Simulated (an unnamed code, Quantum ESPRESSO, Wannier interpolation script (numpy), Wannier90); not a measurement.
# Spin Hall response of HfBe2, part 2 of 2

Wanted: a Wannier model of HfBe2 with spin–orbit coupling and its spin Hall conductivity.

Quantum ESPRESSO and Wannier90; PBE, plane waves, spinors with spin–orbit coupling; Wannier interpolation.

So far. Step 2 (SCF on spinors): The run, held to time reversal, converged; its Fermi energy lies at 10.74 eV on this program's zero.

## 7. Check of the interpolation

Level of this step: PBE plane-wave DFT on spinors with spin-orbit coupling, PseudoDojo norm-conserving fully relativistic potentials; Wannier interpolation (Wannier90).

Before any sum the model is held against the path.

w.win reads:

```
(the same file with)
geninterp = true
```

Started as:

```
$ OMP_NUM_THREADS=1 postw90.x w > geninterp.out
```

Output:

```text
[excerpt: banners, tables of k-points and intermediate centres left out]
                                    SYSTEM
                                    ------
                              Lattice Vectors (Ang)
                    a_1     3.779501   0.000000   0.000000
                    a_2    -1.889751   3.273144   0.000000
                    a_3     0.000000   0.000000   3.169958
                   Unit Cell Volume:      39.21509  (Ang^3)
                        Reciprocal-Space Vectors (Ang^-1)
                    b_1     1.662438   0.959809  -0.000000
                    b_2     0.000000   1.919618   0.000000
                    b_3     0.000000  -0.000000   1.982104
 *----------------------------------------------------------------------------*
 |   Site       Fractional Coordinate          Cartesian Coordinate (Ang)     |
 +----------------------------------------------------------------------------+
 | hf   1   0.00000   0.00000   0.00000   |    0.00000   0.00000   0.00000    |
 | be   1   0.33333   0.66667   0.50000   |   -0.00000   2.18210   1.58498    |
 | be   2   0.66667   0.33333   0.50000   |    1.88975   1.09105   1.58498    |
 *----------------------------------------------------------------------------*
 *-------------------------------- POSTW90 -----------------------------------*
 |  Number of Wannier Functions               :                34             |
 |  Number of electrons per state             :                 1             |
 |  Scissor shift applied to conduction bands :             0.000             |
 |  Number of valence bands                   :       not defined             |
 |  Fermi energy (eV)                         :             0.000             |
 |  Output verbosity (1=low, 5=high)          :                 1             |
[... cut ...]
 *----------------------------------------------------------------------------*
 *----------------------------------------------------------------------------*
 *------------------------Generic Band Interpolation--------------------------*
 |  Compute Properties at given k-points      :                 T             |
 |  Calculate band gradients                  :                 F             |
 |  Write data into a single file             :                 T             |
 *----------------------------------------------------------------------------*
 *---------------------------------- K-MESH ----------------------------------*
 +----------------------------------------------------------------------------+
 |                    Distance to Nearest-Neighbour Shells                    |
 |                    ------------------------------------                    |
 |          Shell             Distance (Ang^-1)          Multiplicity         |
 |          -----             -----------------          ------------         |
 +----------------------------------------------------------------------------+
 | The b-vectors are chosen automatically                                     |
 | The following shells are used:                       1,  2                 |
 +----------------------------------------------------------------------------+
 |                        Shell   # Nearest-Neighbours                        |
 |                        -----   --------------------                        |
 |                          1               6                                 |
 |                          2               2                                 |
 +----------------------------------------------------------------------------+
 | Completeness relation is fully satisfied [Eq. (B1), PRB 56, 12847 (1997)]  |
 +----------------------------------------------------------------------------+
 |                  b_k Vectors (Ang^-1) and Weights (Ang^2)                  |
 |                  ----------------------------------------                  |
 |            No.         b_k(x)      b_k(y)      b_k(z)        w_b           |
 |            ---        --------------------------------     --------        |
 +----------------------------------------------------------------------------+
 |                           b_k Directions (Ang^-1)                          |
 |                           -----------------------                          |
 |            No.           x           y           z                         |
 |            ---        --------------------------------                     |
 +----------------------------------------------------------------------------+
 Reading restart information from file w.chk :
 written on   at 21:11:08 ... done
 *---------------------------------------------------------------------------*
 |                      Generic Band Interpolation routines                  |
 *---------------------------------------------------------------------------*
 |                                All done.                                  |
 *---------------------------------------------------------------------------*
 *===========================================================================*
 *===========================================================================*
 All done: postw90 exiting
```

Wannier model against the run's bands. The electronic bands at the labelled points (eV, zero at the Fermi level; # counts the bands kept):

| point | #3 | #4 | #5 | #6 | #7 | #8 | #9 | #10 |
| --- | --- | --- | --- | --- | --- | --- | --- | --- |
| Γ | -1.06 | -1.06 | -0.91 | -0.91 | -0.37 | -0.37 | 3.79 | 3.79 |
| M | -4.08 | -4.08 | -0.89 | -0.89 | 0.17 | 0.17 | 1.55 | 1.55 |
| K | -3.86 | -3.86 | -3.54 | -3.54 | 2.10 | 2.10 | 2.55 | 2.55 |
| Γ | -1.06 | -1.06 | -0.91 | -0.91 | -0.37 | -0.37 | 3.79 | 3.79 |
| A | -3.96 | -3.96 | 0.42 | 0.42 | 0.54 | 0.54 | 1.70 | 1.70 |
| L | -1.93 | -1.93 | -1.69 | -1.69 | -1.67 | -1.67 | -0.63 | -0.63 |

The same for DFT:

| point | #3 | #4 | #5 | #6 | #7 | #8 | #9 | #10 |
| --- | --- | --- | --- | --- | --- | --- | --- | --- |
| Γ | -1.06 | -1.06 | -0.91 | -0.91 | -0.37 | -0.37 | 3.79 | 3.79 |
| M | -4.08 | -4.08 | -0.89 | -0.89 | 0.17 | 0.17 | 1.55 | 1.55 |
| K | -3.88 | -3.88 | -3.56 | -3.56 | 2.04 | 2.04 | 2.44 | 2.44 |
| Γ | -1.06 | -1.06 | -0.91 | -0.91 | -0.37 | -0.37 | 3.79 | 3.79 |
| A | -3.96 | -3.96 | 0.42 | 0.42 | 0.54 | 0.54 | 1.70 | 1.70 |
| L | -1.93 | -1.93 | -1.69 | -1.69 | -1.67 | -1.67 | -0.63 | -0.63 |

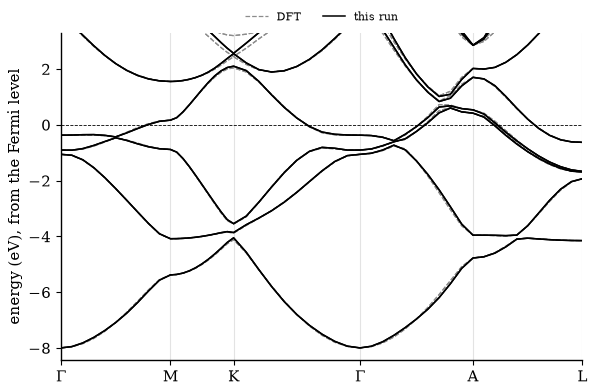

Electronic bands along the path; dashed: DFT.

Numbers from this step:

```
miss along the path near the Fermi energy, r.m.s.  : 0.0259 eV
miss along the path near the Fermi energy, largest : 0.1067 eV
```

## 8. Sums over the zone

The spin Berry curvature peaks sharply where spin–orbit coupling splits states near the Fermi energy, so the sum is repeated on finer meshes, and a temperature smooths the occupation step.

A script takes Wannier90's subspace and gauge as they are, with no iterations of its own, and reads the exact spin matrices. Pairs of states closer than 0.02 eV are damped in the spin and orbital sums (the key broadening serves the optics alone). Meshes are rounded to multiples of the Wannier mesh, and the results are averaged over the point group, which imposes its zeros and equalities. The key l_leaves_out drops the listed p shells from the orbital operator. 

berry.in reads:

```
seed = w
model = wannier90
reduce_mesh = true
fermi_energy = 10.74005
temperature = 300
threads = 4
electrons = 8
meshes = 24 24 24  52 52 52  76 76 76
outer_window = 2.54 46.69
frozen_window = 2.54 13.74
l_leaves_out = 2 5 7  # p shells of the metals
broadening = 0.1
```

Started as:

```
$ python berry.py berry.in
```

Output:

```text
Wannier interpolation of Berry-phase quantities

 bands 70, functions 34, k-points 64 (4 4 4), neighbours 8
 states in the outer window: 62 to 66; frozen: 8 to 16
 subspace: Omega_I = 28.7505 A^2 [...]; least singular value of the projections 6.97e-02; [...]; share on the trial orbitals 0.9687
 total spread 50.1750 A^2
   n      centre (A)                     spread (A^2)
   1    0.0000    0.0000    0.0000     2.3873
   2    0.0000    0.0000    0.0000     2.3873
   3    0.0000    0.0000    0.0000     2.5352
   4    0.0000    0.0000    0.0000     2.5352
   5    0.0000    0.0000    0.0000     2.5358
   6    0.0000    0.0000    0.0000     2.5358
[...]
sums are averaged over 48 operations of the point group (24 with time reversal)
 Fermi level of the model for 8 electrons at 300 K: 10.7603 eV (+20 meV from the typed one)
 model ready after 5 s

 anomalous Hall conductivity at the Fermi level (S/cm)
   mesh            T = 0: yz          zx          xy    |  T: yz          zx          xy       seconds   points summed
   24   24   24          0.0         0.0         0.0  |         0.0         0.0         0.0       9.6     13824
   52   52   52          0.0         0.0         0.0  |         0.0         0.0         0.0       6.6      9408
   76   76   76          0.0         0.0         0.0  |         0.0         0.0         0.0      17.4     25600
 mesh 24 24 24: spin Hall z:xy x:yz y:zx    -132.3    -193.8    -421.9; orbital    1823.7    2001.2    2299.8; Nernst   0.000   0.000   0.000
 mesh 52 52 52: spin Hall z:xy x:yz y:zx    -132.4    -202.4    -384.9; orbital    1831.2    2001.1    2286.1; Nernst   0.000   0.000   0.000
 mesh 76 76 76: spin Hall z:xy x:yz y:zx    -132.6    -201.3    -404.1; orbital    1828.6    2001.1    2289.6; Nernst   0.000   0.000   0.000
 largest part removed by the averaging on the shifted mesh 24 24 24 (noise of model and mesh): ahc 0, shc 12, ohc 2

 at the Fermi level, T = 300 K: states below 8.000, density of states 1.634 /eV a cell
[...]
plasma energies xx yy zz (eV):    4.737    4.737    5.940
[...]
spin Hall conductivity ((hbar/e) S/cm); rows current, columns field
   x         0.0        0.0        0.0
             0.0        0.0     -201.3
             0.0      404.1        0.0
   y         0.0        0.0      201.3
             0.0        0.0        0.0
          -404.1        0.0        0.0
   z         0.0     -132.6        0.0
           132.6        0.0        0.0
             0.0        0.0        0.0
 orbital (atom-centred) Hall conductivity ((hbar/e) S/cm); rows current, columns field
   x         0.0        0.0        0.0
             0.0        0.0     2001.1
             0.0    -2289.6        0.0
   y         0.0        0.0    -2001.1
             0.0        0.0        0.0
          2289.6        0.0        0.0
   z         0.0     1828.6        0.0
         -1828.6        0.0        0.0
             0.0        0.0        0.0
[...]
done after 39 s
```

Wall time 39 s (4 threads); peak memory 0.36 GiB.

Counting electrons on the dense mesh moves the Fermi energy by +20 meV from the typed one; the mesh and smearing of the self-consistent run and the miss of the model all enter. All sums of the script use the moved value.

The model follows the run's bands within 1.5 eV of the Fermi energy to 26 meV r.m.s. and 107 meV at worst, inside the 50 and 400 meV that were set as limits.

On the meshes from coarse to fine the spin Hall component z:xy at 300 K reads -132, -132 and -133 (hbar/e) S/cm. The last step changes it by under 1 %, so at the Fermi energy the sum has settled for this model.

T = 300 K, mesh [76, 76, 76]. The spin Hall conductivity by shift of the Fermi energy, zero at the neutral filling; values in (hbar/e) S/cm:

| shift of the Fermi energy (eV) | z:xy | x:yz | y:zx |
| --- | --- | --- | --- |
| -1.4 | 254 | 224 | 288 |
| -1.2 | 521 | 357 | 493 |
| -1.0 | 264 | 505 | 634 |
| -0.8 | -183 | 607 | 858 |
| -0.6 | -18.0 | 551 | 604 |
| -0.4 | 270 | 231 | 24.4 |
| -0.2 | -171 | -170 | -414 |
| 0.0 | -133 | -201 | -404 |
| 0.2 | -92.8 | -148 | -314 |
| 0.4 | -92.2 | -129 | -233 |
| 0.6 | -120 | -143 | -204 |
| 0.8 | -194 | -171 | -224 |
| 1.0 | -355 | -222 | -271 |
| 1.2 | -640 | -322 | -391 |
| 1.4 | -756 | -436 | -538 |

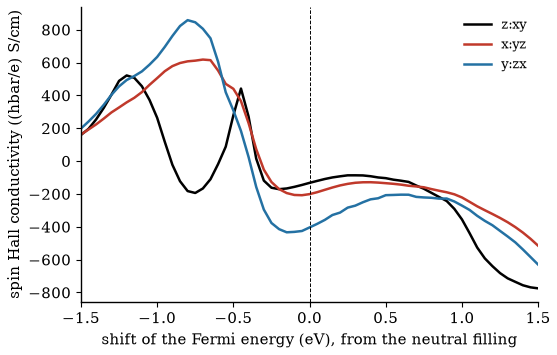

Spin Hall conductivity, plotted against shift of the Fermi energy.

## 9. Spin Hall conductivity by postw90

postw90 gives one component by its own formula, as a check of size and sign.

w.win reads:

```
(the same file with)
berry = true
berry_task = shc
shc_method = qiao
berry_kmesh = 20 20 20
shc_alpha = 1
shc_beta = 2
shc_gamma = 3
kubo_adpt_smr = false
kubo_smr_fixed_en_width = 0.1
fermi_energy_min = 9.7401
fermi_energy_max = 11.7401
fermi_energy_step = 0.1
```

Started as:

```
$ OMP_NUM_THREADS=1 mpirun -n 4 postw90.x w > shc.out
```

Output:

```text
[excerpt: banners, tables of k-points and intermediate centres left out]
                                    SYSTEM
                                    ------
                              Lattice Vectors (Ang)
                    a_1     3.779501   0.000000   0.000000
                    a_2    -1.889751   3.273144   0.000000
                    a_3     0.000000   0.000000   3.169958
                   Unit Cell Volume:      39.21509  (Ang^3)
                        Reciprocal-Space Vectors (Ang^-1)
                    b_1     1.662438   0.959809  -0.000000
                    b_2     0.000000   1.919618   0.000000
                    b_3     0.000000  -0.000000   1.982104
 *----------------------------------------------------------------------------*
 |   Site       Fractional Coordinate          Cartesian Coordinate (Ang)     |
 +----------------------------------------------------------------------------+
 | hf   1   0.00000   0.00000   0.00000   |    0.00000   0.00000   0.00000    |
 | be   1   0.33333   0.66667   0.50000   |   -0.00000   2.18210   1.58498    |
 | be   2   0.66667   0.33333   0.50000   |    1.88975   1.09105   1.58498    |
 *----------------------------------------------------------------------------*
 *-------------------------------- POSTW90 -----------------------------------*
 |  Number of Wannier Functions               :                34             |
 |  Number of electrons per state             :                 1             |
 |  Scissor shift applied to conduction bands :             0.000             |
 |  Number of valence bands                   :       not defined             |
 |  Fermi energy     :      21 steps from    9.740 to   11.740 eV             |
 |  Output verbosity (1=low, 5=high)          :                 1             |
[... cut ...]
 +----------------------------------------------------------------------------+
 | Completeness relation is fully satisfied [Eq. (B1), PRB 56, 12847 (1997)]  |
 +----------------------------------------------------------------------------+
 |                  b_k Vectors (Ang^-1) and Weights (Ang^2)                  |
 |                  ----------------------------------------                  |
 |            No.         b_k(x)      b_k(y)      b_k(z)        w_b           |
 |            ---        --------------------------------     --------        |
 +----------------------------------------------------------------------------+
 |                           b_k Directions (Ang^-1)                          |
 |                           -----------------------                          |
 |            No.           x           y           z                         |
 |            ---        --------------------------------                     |
 +----------------------------------------------------------------------------+
 Reading restart information from file w.chk :
 written on   at 21:11:08 ... done
 Reading overlaps from w.mmn in get_AA_R
 Reading spin matrices from w.spn in get_SS_R : Created
 Reading spin matrices from w.spn in get_SHC_R : Created
 Reading overlaps from w.mmn in get_SHC_R
 Properties calculated in module  b e r r y
   * Spin Hall Conductivity
     Qiao's SHC (Phys.Rev.B 98.214402)
     Fermi energy scan
 Calculation started
   k-points       wall      diff
 Interpolation grid: 20 20 20
 Using fixed smearing
       fixed smearing width    0.100 eV
 Output data files related to Spin Hall conductivity:
   * w-shc-fermiscan.dat
 All done: postw90 exiting
```

T = 0 K, mesh [20, 20, 20]. Table of spin Hall conductivity, z:xy by shift of the Fermi energy, zero at the Fermi energy typed for the model:

| shift of the Fermi energy (eV) | spin Hall conductivity, z:xy ((hbar/e) S/cm) |
| --- | --- |
| -1.000 | 387 |
| -0.900 | 33.1 |
| -0.800 | -67.3 |
| -0.700 | -194 |
| -0.600 | -49.3 |
| -0.500 | -8.8 |
| -0.400 | 451 |
| -0.300 | -81.4 |
| -0.200 | -96.9 |
| -0.100 | -73.6 |
| 0.000 | -58.6 |
| 0.100 | -41.9 |
| 0.200 | -29.4 |
| 0.300 | -28.7 |
| 0.400 | -16.5 |
| 0.500 | -31 |
| 0.600 | -41.9 |
| 0.700 | -79.6 |
| 0.800 | -106 |
| 0.900 | -175 |
| 1.000 | -168 |

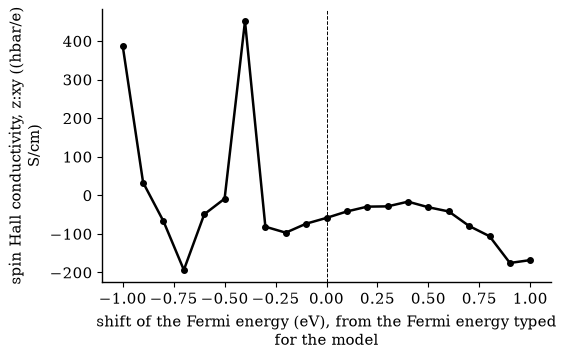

Spin Hall conductivity, z:xy against shift of the Fermi energy.

The scan is centred on the Fermi energy typed for the model. At zero temperature and on this coarse mesh it is a rough check: at zero shift it gives -58.6, and the dense sum at 300 K gave -133 for this component, at a Fermi energy moved by +20 meV. The two also damp close pairs of states differently (0.1 and 0.02 eV), which matters where spin–orbit splittings are that small.

## 10. Size in conductance quanta

The volume an atom is 13.07 Å³, and its cube root, d = 2.36 Å, serves as a length scale. One conductance quantum over that length gives (e²/h)/d = 3.874×10⁻⁵ S / 2.36×10⁻⁸ cm = 1642 S/cm. The computed -133 (ħ/e) × S/cm is -0.08 of that. For a sample with a resistivity of 50 μΩ cm (σ = 2×10⁴ S/cm, a value assumed for the example) the spin Hall angle, θ = (2e/ħ) σ_s/σ, would be 2 × -133/20000 = -1.3 %; authors who leave out the factor 2 quote half of that.

## 11. What came out

| Property | Result |
| --- | --- |
| spin Hall conductivity z:xy (spin:current,field) at 300 K | -133 (hbar/e) S/cm |
| orbital Hall conductivity z:xy at 300 K, atom-centred L of d and f shells and p of p-block atoms | 1829 (hbar/e) S/cm |
| Wannier functions | 34, miss along the path 26 meV r.m.s. near the Fermi energy |

**Reading.** The spin Hall conductivity z:xy is -133 (hbar/e) S/cm. The largest component of the tensor is another one, x:zy with 404 on the last mesh and 385 on the one before. Only the intrinsic part is computed; wherever there are carriers, scattering adds side-jump and skew parts of either sign. The cell comes from a database of computed structures and need not be a phase that has been made.

[Logs and program files are shortened in this print: banners, set-up blocks, solver, clock and traceback lines can be left out without a mark of their own.]

[Logs are printed without paths, hosts, clocks, repeated set-up lines and the standing remarks that a program may print on its own settings, such as how far it seeks lower states.]

[Hosts, paths, dates, database ids (printed as entryN), source tags and the programs' standing remarks are cut or masked in the printed files.]

[Where a cell is said to come from a database of computed structures, the database is the Materials Project.]

[Lattice constants of own cells that a recipe calls measured were typed without a cited source.]

[This study's Quantum ESPRESSO runs used version 7.5.]
